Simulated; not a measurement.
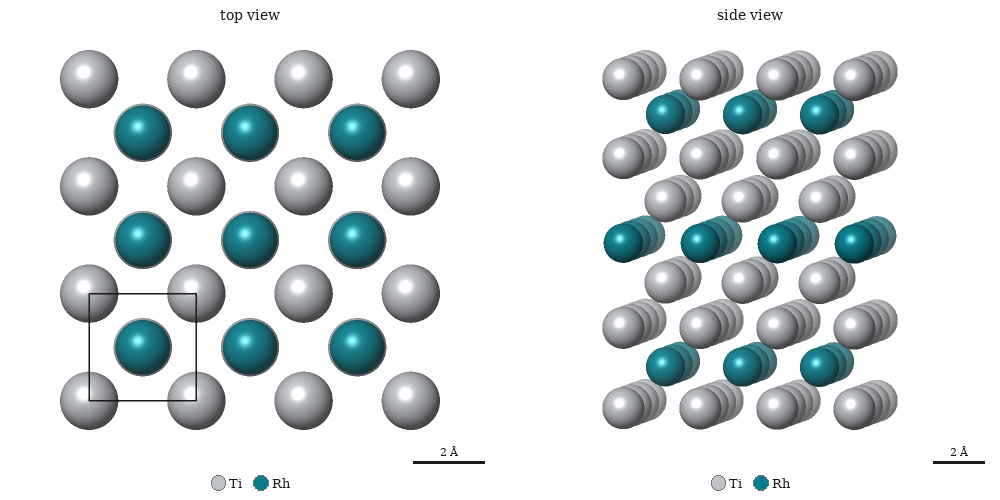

Ti2Rh(001) (I4/mmm bulk, the cell from a database of computed structures, not from a measurement, 9 atomic planes (those closer than 0.6 Å count as one), 13 Å, Ti-terminated), seen from above and from the side.

Level of theory: DFT PBE, scalar-relativistic, plane waves, PAW. Cutoff 420 eV, 16 × 16 k-points, Gaussian smearing 0.1 eV, dipole correction. The slab is a cut without reconstruction beyond its cell, at the source's lattice constants, with its lower half held fixed and the rest relaxed. No spin polarisation. The run couldn't confirm all of its levels under its output density. The run warns that the functional's potential is rough in the thin density of the vacuum, where the tip is; weak contrasts and barriers may feel it. On this mesh the free atoms still feel up to 0.09 eV/Å.

The STM signal is simulated in the Tersoff–Hamann approximation. Bias windows are sharp sums over the levels of the k mesh.

```yaml
crystal:
  lattice:
    - [3.05199, 0.00000, 0.00000]
    - [0.00000, 3.05199, 0.00000]
    - [0.00000, 0.00000, 32.98803]
  atoms:
    - { symbol: Ti, position: [0.00000, 0.00000, 0.30314] }
    - { symbol: Rh, position: [0.50000, 0.50000, 0.35122] }
    - { symbol: Ti, position: [0.00000, 0.00000, 0.39930] }
    - { symbol: Ti, position: [0.50000, 0.50000, 0.45192] }
    - { symbol: Rh, position: [0.00000, 0.00000, 0.50052] }
    - { symbol: Ti, position: [0.50000, 0.50000, 0.54918] }
    - { symbol: Ti, position: [0.00000, 0.00000, 0.60227] }
    - { symbol: Rh, position: [0.50000, 0.50000, 0.65314] }
    - { symbol: Ti, position: [0.00000, 0.00000, 0.69678] }
```

The last single point, restarted from the relaxation's density, took 7.8 min on 1 thread of Intel(R) Xeon(R) Processor @ 2.50GHz (Skylake/Cascade Lake) (shared host), peak memory 1.2 GiB.

**Predict the constant-height image 3.5 Å above the topmost atom at +1.50 V.**

The brightest spots lie over the top Ti atoms; the darkest points are over the Rh atoms 1.4 Å below the top plane. The brightest point carries 1.3 times the current of the darkest.

The computed image, with the atoms seen from above drawn over one corner (deeper ones smaller):

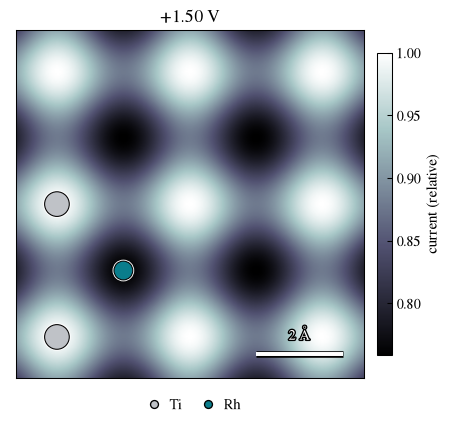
